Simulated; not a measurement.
# Run report: CH2I (charge −1), single-point calculation

The run: single-point calculation of CH2I, charge −1. Method and program: RKS PBE-D4/def2-TZVPPD.

The geometry comes from this level: PBE0-D4/def2-TZVPD.

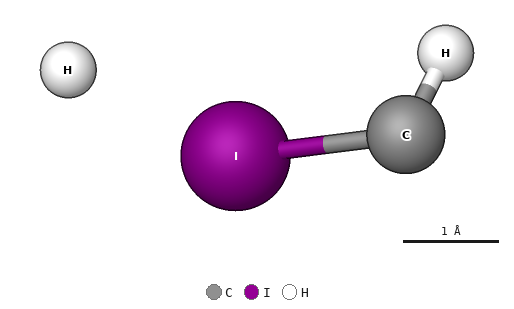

Figure 1. The structure (ball-and-stick view, seen at a tilt). Bond lengths as drawn: C–H 1.12 Å and C–I 2.06 Å.

### Key numbers

```tsv
quantity	value
outcome	converged
total energy	−9165.1375 eV
mean-field energy	−9165.0716 eV
dispersion energy	−0.0659 eV
SCF solution under orbital rotations	stable
hardware	2 threads of AMD EPYC 7571, 11 GiB of memory available, shared host
wall time	3.2 s (CPU time 5.5 s)
peak memory	0.14 GiB
```

### The input
```yaml
crystal:
  periodic: [false, false, false]
  atoms:
    - {symbol: C, position_ang: [-0.473932, -0.252013, 0.232495]}
    - {symbol: I, position_ang: [0.875410, 1.249514, 0.657306]}
    - {symbol: H, position_ang: [1.854567, 1.632662, 2.367615]}
    - {symbol: H, position_ang: [0.240964, -1.048599, -0.087828]}
basis:
  gaussian: {orbitals: "def2-TZVPPD.json"}
total_charge: -1
hamiltonian: {xc: pbe, dispersion: d4}
```

Launch command:
```bash
dft run in.yaml --threads 2 --pin off --events-out ev --progress --plain --max-ram 4352MiB
```

### Output
```
Functional definition: PBE
  name "PBE"
  cite "Perdew, Burke & Ernzerhof, Phys. Rev. Lett. 77, 3865 (1996) doi:10.1103/PhysRevLett.77.3865"
  parent pbe
  parameter kappa = 0.804
  parameter beta = 0.06672455060314922
  exchange = pbe_x(kappa = kappa, mu = beta*pi^2/3)
  correlation = pbe_c(beta = beta)
706 factors; their error is unknown
mean field evaluation 1: about -9154.2645 eV, gradient 6.1e1 eV
mean field evaluation 2: about -9074.2238 eV, gradient 1.3e2 eV
mean field evaluation 4: about -9164.7330 eV, gradient 1.1e1 eV
mean field evaluation 8: about -9165.0820 eV, gradient 1.4e0 eV
mean field evaluation 16: about -9165.0715 eV, gradient 3.5e-4 eV
mean field -9165.07149261 eV, -336.8101650447 hartree, gradient 3.4e-5 eV, S^2 0.000000; 0 other end points of the search recorded, 0 dependent functions left out
reference -9165.07155859 eV, -336.8101674696 hartree; 17, 17 occupied and 113, 113 virtual orbitals, 706 factors
Total energy: -9165.13750044 eV, -336.8125907878 hartree
```
